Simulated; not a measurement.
**SrAl2S4 (Cccm): V_Al, q = +1**

One charge state (+1) of a vacancy in SrAl2S4 (Cccm), run in a cell of 56 host atoms with 1 Al taken out.

Method: plane-wave PAW DFT, PBEsol; relaxation and single points of a defect supercell at fixed charge in a uniform background.

## (1) The starting structure

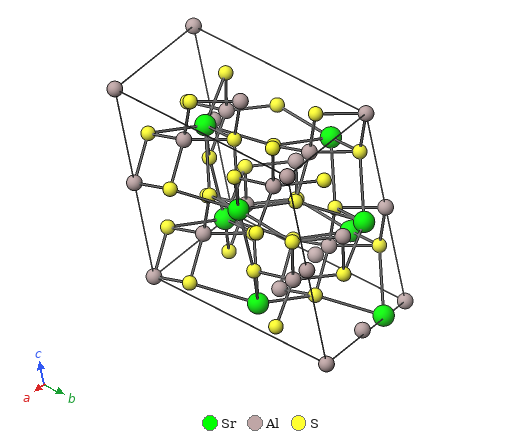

The cell as given, slightly off an axis (strontium green, aluminium light grey, sulfur yellow). Bonds to atoms that aren't drawn are left out. Some periodic images of atoms are drawn too.

The cell holds 55 atoms: 8 Sr, 15 Al and 32 S. Its edges and angles: a = 14.695 Å, b = 11.978 Å, c = 11.937 Å, α = 75.8°, β = 52.2°, γ = 52.0°. It derives from SrAl2S4 (space group Cccm). Nearest the centre at fractional (0.619, 0.381, 0.620): S30 at 2.25 Å, S47 at 2.27 Å, S53 at 2.27 Å, S27 at 2.29 Å, Al13 at 2.95 Å, Al14 at 2.98 Å, S25 at 3.71 Å, Sr4 at 3.76 Å. The cell carries charge +1.

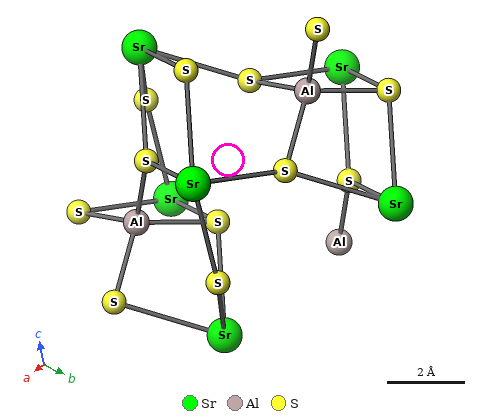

The atoms within 5 Å of the centre. A ring marks the centre wherever it is empty.

Screening for the image-charge correction: ε∞ = (5.15, 4.65, 4.64), ε0 = (9.32, 8.46, 7.92), computed on the host (DFPT, PBEsol).

The cell's shortest repeat is 11.8 Å.

Spin is on, and the cell's moment is fixed at 2 μB.

## (2) Geometry, PBEsol

Random displacements of about 0.05 Å break the site symmetry at the start, so that the relaxation can reach a distorted minimum if there is one. Forces are taken at one point at (¼, ¼, ¼). The cell holds 1 electron fewer than the neutral one, with a uniform background that keeps it neutral on the whole. The moment is locked at 2 μB to get this spin state; other moments, where tried, are runs of their own.

qp1_M2.relax/input.yaml

```yaml
crystal:
  lattice:
    - [0.0, 10.36681709, 10.41477452]
    - [5.91708563, 0.0, 10.41477452]
    - [5.91708563, 10.36681709, 0.0]
  atoms:
    - { symbol: Sr, position: [0.375, 0.875, 0.125] }
    - { symbol: Sr, position: [0.375, 0.875, 0.625] }
    - { symbol: Sr, position: [0.875, 0.375, 0.125] }
    - { symbol: Sr, position: [0.875, 0.375, 0.625] }
    - { symbol: Sr, position: [0.125, 0.625, 0.375] }
    - { symbol: Sr, position: [0.125, 0.625, 0.875] }
    - { symbol: Sr, position: [0.625, 0.125, 0.375] }
    - { symbol: Sr, position: [0.625, 0.125, 0.875] }
    - { symbol: Al, position: [0.11860939, 0.88139061, 0.11981368] }
    - { symbol: Al, position: [0.11860939, 0.88139061, 0.61981368] }
    - { symbol: Al, position: [0.61860939, 0.38139061, 0.11981368] }
    - { symbol: Al, position: [0.38139061, 0.61860939, 0.38018632] }
    - { symbol: Al, position: [0.38139061, 0.61860939, 0.88018632] }
    - { symbol: Al, position: [0.88139061, 0.11860939, 0.38018632] }
    - { symbol: Al, position: [0.88139061, 0.11860939, 0.88018632] }
    - { symbol: Al, position: [0.36981368, 0.13018632, 0.36860939] }
    - { symbol: Al, position: [0.36981368, 0.13018632, 0.86860939] }
    - { symbol: Al, position: [0.86981368, 0.63018632, 0.36860939] }
    - { symbol: Al, position: [0.86981368, 0.63018632, 0.86860939] }
    - { symbol: Al, position: [0.13018632, 0.36981368, 0.13139061] }
    - { symbol: Al, position: [0.13018632, 0.36981368, 0.63139061] }
    - { symbol: Al, position: [0.63018632, 0.86981368, 0.13139061] }
    - { symbol: Al, position: [0.63018632, 0.86981368, 0.63139061] }
    - { symbol: S, position: [0.32363615, 0.67636385, 0.09106717] }
    - { symbol: S, position: [0.32363615, 0.67636385, 0.59106717] }
    - { symbol: S, position: [0.82363615, 0.17636385, 0.09106717] }
    - { symbol: S, position: [0.82363615, 0.17636385, 0.59106717] }
    - { symbol: S, position: [0.17636385, 0.82363615, 0.40893283] }
    - { symbol: S, position: [0.17636385, 0.82363615, 0.90893283] }
    - { symbol: S, position: [0.67636385, 0.32363615, 0.40893283] }
    - { symbol: S, position: [0.67636385, 0.32363615, 0.90893283] }
    - { symbol: S, position: [0.34106717, 0.15893283, 0.07363615] }
    - { symbol: S, position: [0.34106717, 0.15893283, 0.57363615] }
    - { symbol: S, position: [0.84106717, 0.65893283, 0.07363615] }
    - { symbol: S, position: [0.84106717, 0.65893283, 0.57363615] }
    - { symbol: S, position: [0.15893283, 0.34106717, 0.42636385] }
    - { symbol: S, position: [0.15893283, 0.34106717, 0.92636385] }
    - { symbol: S, position: [0.65893283, 0.84106717, 0.42636385] }
    - { symbol: S, position: [0.65893283, 0.84106717, 0.92636385] }
    - { symbol: S, position: [0.41743096, 0.91743096, 0.33256904] }
    - { symbol: S, position: [0.41743096, 0.91743096, 0.83256904] }
    - { symbol: S, position: [0.91743096, 0.41743096, 0.33256904] }
    - { symbol: S, position: [0.91743096, 0.41743096, 0.83256904] }
    - { symbol: S, position: [0.08256904, 0.08256904, 0.16743096] }
    - { symbol: S, position: [0.08256904, 0.08256904, 0.66743096] }
    - { symbol: S, position: [0.58256904, 0.58256904, 0.16743096] }
    - { symbol: S, position: [0.58256904, 0.58256904, 0.66743096] }
    - { symbol: S, position: [0.08256904, 0.58256904, 0.16743096] }
    - { symbol: S, position: [0.08256904, 0.58256904, 0.66743096] }
    - { symbol: S, position: [0.58256904, 0.08256904, 0.16743096] }
    - { symbol: S, position: [0.58256904, 0.08256904, 0.66743096] }
    - { symbol: S, position: [0.41743096, 0.41743096, 0.33256904] }
    - { symbol: S, position: [0.41743096, 0.41743096, 0.83256904] }
    - { symbol: S, position: [0.91743096, 0.91743096, 0.33256904] }
    - { symbol: S, position: [0.91743096, 0.91743096, 0.83256904] }
  host:
    repeats: [1, 1, 1]
    atoms:
      - { symbol: Sr, position: [0.375, 0.875, 0.125] }
      - { symbol: Sr, position: [0.375, 0.875, 0.625] }
      # ... 54 more atoms of the perfect host
total_charge: 1
basis:
  ecutwfc: 420
  xc_grid: 2
hamiltonian:
  xc: pbesol
kpoints:
  mp_grid: { grid: [1, 1, 1], shift: [0.25, 0.25, 0.25] }
magnetization:
  spin_polarized: true
  initial_magnetization: 2
  spin_locking: { lock_magnetization: hard }
scf:
  occupations: { method: fixed }
  max_iter: 100
output:
  forces: true
  charged_corrections:
    epsilon: [5.15, 4.65, 4.64]
    static_epsilon: [9.32, 8.46, 7.92]
    defect_position: [0.619155, 0.380845, 0.62021]
relax:
  f_tol: 0.02
  max_steps: 80
  random_displacement: { amplitude: 0.05, seed: 4409 }
checkpoint:
  write: "../qp1_M2.relax.run"
  compress: false
  write_wavefunctions: true
  write_every: 100000
```

Command:

```sh
$ dft run input.yaml --threads 8 --pin off --max-ram 22609MiB --backend cpu --events-out ev --progress --plain --runs-dir out
```

Numbers of over 12 decimals in the logs are rounded to 6 here.

The program printed:

```text
[... repeated set-up lines and file paths are left out, and long positions are rounded to six places ...]
Engine: dft, aarch64-unknown-linux-gnu
Pseudopotentials: kind: paw
Pseudopotential: Sr, paw, valence charge 10, recommended cutoff 420 eV (normal), Sr.paw
Pseudopotential: Al, paw, valence charge 3, recommended cutoff 420 eV (normal), Al.paw
Pseudopotential: S, paw, valence charge 6, recommended cutoff 420 eV (normal), S.paw
Functional definition: PBEsol
  exchange = pbesol_x
  correlation = pbesol_c
Crystal: 55 atoms, lattice volume = 1277.713 Å³
Basis set: ecut = 420 eV, 24919 PW (Γ), exchange–correlation on 200×162×160 points (8 copies of the dense FFT grid, shifted against one another)
Bands: 214, of which v1, the nominal top of the filled ones, is band 158 counted from 1 (157 counted from 0)
Symmetry: 1 space group operations
k-points: 1
Non-local potential: Sr, projectors of the file, l = 0: 3, l = 1: 2, l = 2: 2
Non-local potential: Al, projectors of the file, l = 0: 2, l = 1: 2, l = 2: 1
Non-local potential: S, projectors of the file, l = 0: 2, l = 1: 2, l = 2: 2
PAW form: soft (Blöchl's): semilocal exchange-correlation on the pseudo side does not see the compensation charge
PAW frozen core: Sr, regenerated for the run's functional, and the local potential with it (the file was generated under x = pbe(κ = 0.804, μ = 0.219515), c = pbe(β = 0.066725))
PAW frozen core: Al, regenerated for the run's functional, and the local potential with it (the file was generated under x = pbe(κ = 0.804, μ = 0.219515), c = pbe(β = 0.066725))
PAW frozen core: S, regenerated for the run's functional, and the local potential with it (the file was generated under x = pbe(κ = 0.804, μ = 0.219515), c = pbe(β = 0.066725))
PAW one-centre angular grid: Sr, 110 points (default); XC on 64 Gauss nodes
PAW one-centre angular grid: Al, 110 points (default); XC on 64 Gauss nodes
PAW one-centre angular grid: S, 110 points (default); XC on 64 Gauss nodes
Initial density: superposition of atomic densities (chi_scale 0.1, normalization cell, long waves kept (reshape's long-wave potential 0.07 eV rms))
Starting moments: Σ|m| = 2 μB on 55 of 55 sites
Initial wavefunctions: pseudopotential atomic-orbital guess
Functional: x = pbesol(κ = 0.804, μ = 0.123457), c = pbesol(β = 0.046)
SCF iter   1: F=—  HF=-64215.126505 eV  |F-HF|=—  |Δ(HF+E_count)|=         —  Δρ=2.15e-2 (↑1.91e-2 ↓2.15e-2)  dr2=3.79e1  dr2_m=2.27e-1  M=2.000 μB ∫|m|=2.030 μB  β_m=0.30  ethr=3.10e-3  ⟨swp⟩=9.0  Hψ=1982  notcnv=0  defer=106
preconditioner: auto → Resta (q_TF=auto, 2.162 Å⁻¹)  ε∞=4.0  [insulator: Δε(μ)=0.039 eV  Ē_g=9.564 eV  n_scr=192 (ndim 8)  ℏωp=16.5 eV  f_vac=0.000  ε∞_Penn≈4.0]
spin=Collinear: Resta preconditioning applied to the charge; magnetization (m = ρ↑ − ρ↓) channel mixes plain (no charge-response kernel on spin).
SCF iter   2: F=—  HF=-64208.450783 eV  |F-HF|=—  |Δ(HF+E_count)|=    6.68e0  Δρ=1.48e-2 (↑1.43e-2 ↓1.48e-2)  dr2=2.02e1  dr2_m=1.26e-1  M=2.000 μB ∫|m|=2.031 μB  β_m=0.55  ethr=3.10e-3  ⟨swp⟩=4.0  Hψ=764  notcnv=0  defer=107
SCF iter   3: F=—  HF=-64205.249993 eV  |F-HF|=—  |Δ(HF+E_count)|=    3.20e0  Δρ=1.38e-2 (↑1.06e-2 ↓1.38e-2)  dr2=2.38e1  dr2_m=1.24e-1  M=2.000 μB ∫|m|=2.074 μB  β_m=0.50  ethr=3.10e-3  ⟨swp⟩=3.0  Hψ=704  notcnv=0  defer=108
SCF iter   4: F=—  HF=-64202.565899 eV  |F-HF|=—  |Δ(HF+E_count)|=    2.68e0  Δρ=7.60e-3 (↑7.60e-3 ↓7.57e-3)  dr2=9.19e0  dr2_m=6.36e-2  M=2.000 μB ∫|m|=2.230 μB  β_m=0.56  ethr=3.10e-3  ⟨swp⟩=4.0  Hψ=613  notcnv=0  defer=106
SCF iter   5: F=—  HF=-64202.111658 eV  |F-HF|=—  |Δ(HF+E_count)|=   4.54e-1  Δρ=3.99e-3 (↑2.70e-3 ↓3.99e-3)  dr2=1.16e0  dr2_m=2.57e-2  M=2.000 μB ∫|m|=2.160 μB  β_m=0.55  ethr=2.91e-3  ⟨swp⟩=2.5  Hψ=396  notcnv=0  defer=105
SCF iter   6: F=—  HF=-64202.075902 eV  |F-HF|=—  |Δ(HF+E_count)|=   3.58e-2  Δρ=2.57e-3 (↑2.02e-3 ↓2.57e-3)  dr2=7.21e-1  dr2_m=8.81e-3  M=2.000 μB ∫|m|=2.150 μB  β_m=0.66  ethr=3.67e-4  ⟨swp⟩=3.0  Hψ=440  notcnv=0  defer=108
SCF iter   7: F=—  HF=-64202.067785 eV  |F-HF|=—  |Δ(HF+E_count)|=   8.12e-3  Δρ=2.19e-3 (↑2.19e-3 ↓1.98e-3)  dr2=6.49e-1  dr2_m=5.08e-3  M=2.000 μB ∫|m|=2.228 μB  β_m=0.52  ethr=2.28e-4  ⟨swp⟩=3.0  Hψ=409  notcnv=0  defer=108
SCF iter   8: F=—  HF=-64202.035970 eV  |F-HF|=—  |Δ(HF+E_count)|=   3.18e-2  Δρ=1.58e-3 (↑1.58e-3 ↓5.40e-4)  dr2=9.99e-2  dr2_m=7.95e-3  M=2.000 μB ∫|m|=2.314 μB  β_m=0.48  ethr=2.05e-4  ⟨swp⟩=3.0  Hψ=338  notcnv=0  defer=108
SCF iter   9: F=—  HF=-64202.038672 eV  |F-HF|=—  |Δ(HF+E_count)|=   2.70e-3  Δρ=7.71e-4 (↑7.37e-4 ↓7.71e-4)  dr2=1.48e-2  dr2_m=5.16e-3  M=2.000 μB ∫|m|=2.332 μB  β_m=0.74  ethr=3.16e-5  ⟨swp⟩=3.5  Hψ=547  notcnv=0  defer=108
SCF iter  10: F=—  HF=-64202.060871 eV  |F-HF|=—  |Δ(HF+E_count)|=   2.22e-2  Δρ=1.35e-3 (↑1.35e-3 ↓4.53e-4)  dr2=5.46e-2  dr2_m=7.11e-3  M=2.000 μB ∫|m|=2.537 μB  β_m=0.70  ethr=4.67e-6  ⟨swp⟩=4.0  Hψ=588  notcnv=0  defer=108  recentre
SCF iter  11: F=—  HF=-64202.061614 eV  |F-HF|=—  |Δ(HF+E_count)|=   7.43e-4  Δρ=5.68e-4 (↑5.68e-4 ↓4.51e-4)  dr2=8.58e-3  dr2_m=2.36e-3  M=2.000 μB ∫|m|=2.528 μB  β_m=0.78  ethr=4.67e-6  ⟨swp⟩=3.5  Hψ=551  notcnv=0  defer=108
SCF iter  12: F=—  HF=-64202.070797 eV  |F-HF|=—  |Δ(HF+E_count)|=   9.18e-3  Δρ=4.79e-4 (↑4.79e-4 ↓3.14e-4)  dr2=9.51e-3  dr2_m=1.19e-3  M=2.000 μB ∫|m|=2.632 μB  β_m=0.84  ethr=2.72e-6  ⟨swp⟩=3.5  Hψ=789  notcnv=0  defer=108
SCF iter  13: F=—  HF=-64202.071038 eV  |F-HF|=—  |Δ(HF+E_count)|=   2.41e-4  Δρ=2.09e-4 (↑2.09e-4 ↓1.51e-4)  dr2=1.55e-3  dr2_m=2.61e-4  M=2.000 μB ∫|m|=2.625 μB  β_m=0.81  ethr=2.72e-6  ⟨swp⟩=3.0  Hψ=553  notcnv=0  defer=108
SCF iter  14: F=—  HF=-64202.071339 eV  |F-HF|=—  |Δ(HF+E_count)|=   3.01e-4  Δρ=1.82e-4 (↑1.82e-4 ↓8.33e-5)  dr2=7.73e-4  dr2_m=1.68e-4  M=2.000 μB ∫|m|=2.622 μB  β_m=0.90  ethr=4.90e-7  ⟨swp⟩=2.0  Hψ=558  notcnv=0  defer=108
SCF iter  15: F=—  HF=-64202.071581 eV  |F-HF|=—  |Δ(HF+E_count)|=   2.42e-4  Δρ=1.02e-4 (↑1.02e-4 ↓4.49e-5)  dr2=3.03e-4  dr2_m=5.25e-5  M=2.000 μB ∫|m|=2.621 μB  β_m=0.95  ethr=2.45e-7  ⟨swp⟩=2.0  Hψ=568  notcnv=0  defer=108
SCF iter  16: F=—  HF=-64202.071641 eV  |F-HF|=—  |Δ(HF+E_count)|=   5.97e-5  Δρ=6.64e-5 (↑6.64e-5 ↓4.75e-5)  dr2=1.23e-4  dr2_m=3.02e-5  M=2.000 μB ∫|m|=2.620 μB  β_m=0.98  ethr=9.60e-8  ⟨swp⟩=2.0  Hψ=551  notcnv=0  defer=108
SCF iter  17: F=—  HF=-64202.071715 eV  |F-HF|=—  |Δ(HF+E_count)|=   7.41e-5  Δρ=9.94e-5 (↑9.94e-5 ↓1.99e-5)  dr2=3.16e-4  dr2_m=3.51e-5  M=2.000 μB ∫|m|=2.623 μB  β_m=0.30  ethr=3.90e-8  ⟨swp⟩=2.0  Hψ=566  notcnv=0  defer=108  recentre
[...]
relax step   6: F+E_penalty+E_count = -64203.78857486 eV  Δ(F+E_penalty+E_count) = +4.279e-3 eV  max|allowed force component| = 2.683e0 eV/Å  Δτ_max = 0.1949 Å  (12 SCF iters, dr2 threshold 1.00e-4 eV, rejected (line search))
relax step   7: F+E_penalty+E_count = -64203.96879266 eV  Δ(F+E_penalty+E_count) = -1.759e-1 eV  max|allowed force component| = 5.871e-1 eV/Å  Δτ_max = 0.0955 Å  (9 SCF iters, accepted)
relax step   8: F+E_penalty+E_count = -64204.03151585 eV  Δ(F+E_penalty+E_count) = -6.272e-2 eV  max|allowed force component| = 2.165e-1 eV/Å  Δτ_max = 0.0973 Å  (6 SCF iters, dr2 threshold 8.38e-5 eV, accepted)
relax step   9: F+E_penalty+E_count = -64204.08301977 eV  Δ(F+E_penalty+E_count) = -5.150e-2 eV  max|allowed force component| = 1.828e-1 eV/Å  Δτ_max = 0.1500 Å  (7 SCF iters, dr2 threshold 6.37e-6 eV, accepted)
relax step  10: F+E_penalty+E_count = -64204.13543180 eV  Δ(F+E_penalty+E_count) = -5.241e-2 eV  max|allowed force component| = 1.038e-1 eV/Å  Δτ_max = 0.1951 Å  (7 SCF iters, dr2 threshold 4.54e-6 eV, accepted)
relax step  11: F+E_penalty+E_count = -64204.18191778 eV  Δ(F+E_penalty+E_count) = -4.649e-2 eV  max|allowed force component| = 1.232e-1 eV/Å  Δτ_max = 0.1953 Å  (7 SCF iters, dr2 threshold 3.47e-6 eV, accepted)
relax step  12: F+E_penalty+E_count = -64204.21724499 eV  Δ(F+E_penalty+E_count) = -3.533e-2 eV  max|allowed force component| = 9.404e-2 eV/Å  Δτ_max = 0.1962 Å  (7 SCF iters, dr2 threshold 4.89e-6 eV, accepted)
relax step  13: F+E_penalty+E_count = -64204.22252809 eV  Δ(F+E_penalty+E_count) = -5.283e-3 eV  max|allowed force component| = 7.391e-2 eV/Å  Δτ_max = 0.0727 Å  (6 SCF iters, dr2 threshold 5.15e-6 eV, accepted)
relax step  14: F+E_penalty+E_count = -64204.22554316 eV  Δ(F+E_penalty+E_count) = -3.015e-3 eV  max|allowed force component| = 1.719e-2 eV/Å  Δτ_max = 0.0276 Å  (6 SCF iters, dr2 threshold 3.18e-6 eV, accepted)
iter 1 solved again at ethr=3.40e-11 eV; its pass at ethr=3.10e-3 eV (dr2=1.07e-7 eV) is discarded
SCF iter   1: F=—  HF=-64204.225543 eV  |F-HF|=—  |Δ(HF+E_count)|=         —  Δρ=1.35e-6 (↑1.22e-6 ↓1.35e-6)  dr2=1.08e-7  dr2_m=4.03e-9  M=2.000 μB ∫|m|=2.110 μB  β_m=0.30  ethr=3.40e-11  ⟨swp⟩=1.0  Hψ=988  notcnv=0  defer=103
iter 2 did not close the SCF: its close was put off for a magnetic moment that had not settled (scf_convergence_deferred on its scf_iter line)
SCF iter   2: F=-64204.225543 eV  HF=-64204.225543 eV  |F-HF|=5.83e-8  |Δ(HF+E_count)|=   2.87e-8  Δρ=9.63e-7 (↑9.09e-7 ↓9.63e-7)  dr2=5.22e-8  dr2_m=2.06e-9  M=2.000 μB ∫|m|=2.110 μB  β_m=0.63  ethr=3.16e-11  ⟨swp⟩=2.0  Hψ=1058  notcnv=0
SCF iter   3: F=-64204.225543 eV  HF=-64204.225543 eV  |F-HF|=1.01e-8  |Δ(HF+E_count)|=   6.11e-8  Δρ=3.29e-7 (↑2.95e-7 ↓3.29e-7)  dr2=8.53e-9  dr2_m=1.60e-10  M=2.000 μB ∫|m|=2.110 μB  ethr=1.65e-11  ⟨swp⟩=2.0  Hψ=1060  notcnv=0
SCF 15 converged in 3 iterations: F = -64204.225543 eV  dr2 = 8.53e-9
relax step  15: F+E_penalty+E_count = -64204.22554320 eV  Δ(F+E_penalty+E_count) = -3.992e-8 eV  max|allowed force component| = 1.718e-2 eV/Å  Δτ_max = 0.0000 Å  (3 SCF iters, accepted)
NSCF: frozen V_eff on 1 k-points
the band table was solved once a step of the walk had ended and its energy, with any forces and stress, was formed, with the checks that follow a solve (2393 applications of the Hamiltonian). They found nothing against the state; [...]
SCF converged after 3 iterations
Magnetization: 2.0000 μB (159.0000 up, 157.0000 down)
Absolute magnetization: 2.1081 μB (∫|ρ↑−ρ↓|, with the PAW one-centre terms)
Spin contamination: 0.0042 ħ² per cell (⟨S²⟩ above its minimum at these occupations)
Per-site moments (μB) at R_I (Å): [(0.000177139, 1.256648), (0.00194454, 1.264726), (0.00276691, 1.243677), [... 52 left out ...]
Free energy (F): -64204.225543 eV
Harris-Foulkes:  -64204.225543 eV  (|F-HF|=1.01e-8)
Internal energy: -64204.225543 eV  (E = F + TS)
E sigma→0 (E₀):  -64204.225543 eV
Fermi energy:    4.811910 (↑ 4.811910, ↓ 4.223535) eV
--- Per-component energies (eV) ---
  E_band       = -1033.413228
  E_kinetic    = 5738.620589
  E_local      = -10491.877867  (includes V_loc(G=0)·N_el)
  E_nonlocal   = 2691.463178
  E_hartree    = 3055.508992
  E_xc         = -5047.511755
  E_vxc        = -4534.841694  (∫ρ·V_xc dr)
  E_paw        = -46671.578210  (= ΣΔE_a)
  E_vpaw       = -547.795217  (= ΣTr[D̂ρ^β])
  E_aug_tail   = 0.000003  (compensation charges beyond the density's cutoff)
  E_ewald      = -13482.194716
  E_core_change = 3.344242  (= ΣΔE_core)
  E_smearing   = -0.000000  (= −TS)
  E_closure    = 0.000000  (closes the sum)
  E_deformation_potential = 12.093208  (in the stress; not in F)
  Σ components = -64204.225543   (vs F -64204.225543, Δ=0.00e0)
--- Forces (eV/Å), atoms counted from 1 ---
  atom   1  Sr    -0.00199637    -0.00032216    -0.00145971
  atom   2  Sr     0.00180151    -0.00089224    -0.00159213
  [... 1 atom left out ...]
  atom   4  Sr     0.00203227    -0.00188302    -0.00184512
  [... 3 atoms left out ...]
  atom   8  Sr     0.00248907     0.00476328    -0.00172168
  [... 4 atoms left out ...]
  atom  13  Al    -0.01718099     0.00204800    -0.00145047
  atom  14  Al    -0.01256732     0.00825084    -0.00185532
  [... 10 atoms left out ...]
  atom  25  S      0.00573533     0.00392942     0.00298582
  [... 1 atom left out ...]
  atom  27  S      0.01468562     0.01196291     0.00361510
  [... 2 atoms left out ...]
  atom  30  S      0.00043233    -0.01048207    -0.00003565
  [... 11 atoms left out ...]
  atom  42  S      0.00018239     0.00030484    -0.00537401
  [... 4 atoms left out ...]
  atom  47  S      0.00277077     0.00218834    -0.00060745
  [... 5 atoms left out ...]
  atom  53  S     -0.00482284    -0.00209955     0.00741672
  [... 2 atoms left out ...]
  max |Σ_I F_I| component: 3.56e-5 eV/Å
--- Charged-cell corrections in eV (Makov–Payne, q = +1.000 e, ε = [9.320, 8.460, 7.920]) ---
  F (periodic)     = -64204.225543  (uncorrected; the corrections below are reported, never added to it)
  E_corr1          = +0.223219  (monopole, q²α_M/2ε̄L, of the cell on which ε is isotropic)
  F Makov-Payne    = -64204.002324  (F + E_corr1; no measured alignment; for a localised charge, not one spread in a band: unchecked)
  no potential alignment in this run, which stands beside a crystal: run the host's input off dft write-host-input, and read the two finished runs by dft place-levels (neither reads a slab, a wire or a sheet, whose cell leaves a vacuum)
--- Band table (eV) ---
  k-point 0 ↑: bands = ["-29.2816", "-29.2767", "-29.2198", "-29.2196", [... 206 left out ...] "10.4906", "10.5163", "10.5793", "10.6198"]
  k-point 0 ↓: bands = ["-29.2823", "-29.2773", "-29.2181", "-29.2179", [... 206 left out ...] "10.5146", "10.5375", "10.5953", "10.6414"]
--- Relaxed structure (15 steps of the walk, 14 accepted, 0 SCFs on fresh bases) ---
  F+E_penalty+E_count = -64204.22554320 eV   max|allowed force component| = 1.718e-2 eV/Å
  atoms:
    - { symbol: Sr, position: [0.381133, 0.868853, 0.124289] }
    - { symbol: Sr, position: [0.378931, 0.869914, 0.624414] }
    [... 1 atom left out ...]
    - { symbol: Sr, position: [0.871391, 0.387375, 0.631333] }
    [... 3 atoms left out ...]
    - { symbol: Sr, position: [0.612603, 0.129009, 0.889426] }
    [... 4 atoms left out ...]
    - { symbol: Al, position: [0.387058, 0.612304, 0.879067] }
    - { symbol: Al, position: [0.881584, 0.119300, 0.366651] }
    [... 10 atoms left out ...]
    - { symbol: S, position: [0.327509, 0.672286, 0.590128] }
    [... 1 atom left out ...]
    - { symbol: S, position: [0.690621, 0.310602, 0.579556] }
    [... 2 atoms left out ...]
    - { symbol: S, position: [0.671145, 0.329008, 0.415257] }
    [... 11 atoms left out ...]
    - { symbol: S, position: [0.918194, 0.416443, 0.334761] }
    [... 4 atoms left out ...]
    - { symbol: S, position: [0.585143, 0.585255, 0.674095] }
    [... 5 atoms left out ...]
    - { symbol: S, position: [0.409595, 0.415969, 0.851035] }
    [... 2 atoms left out ...]
```

Elapsed: 5.1 min, on 8 threads of Arm Neoverse V2, shared host; peak memory 3.2 GiB; 28 min of CPU time.

(Continued in part 2 of 2.)

[Logs are printed without paths, hosts, clocks, repeated set-up lines and the standing remarks that a program may print on its own settings, such as how far it seeks lower states.]

[Hosts, paths, dates, database ids (printed as entryN), source tags and the programs' standing remarks are cut or masked in the printed files.]

[A defect's name tells the site on which it was built; relaxed atoms can leave that site.]

[For some hosts the program warned that the k-mesh of the response run may be too coarse for force constants and the static dielectric constant; such warnings are not shown here.]
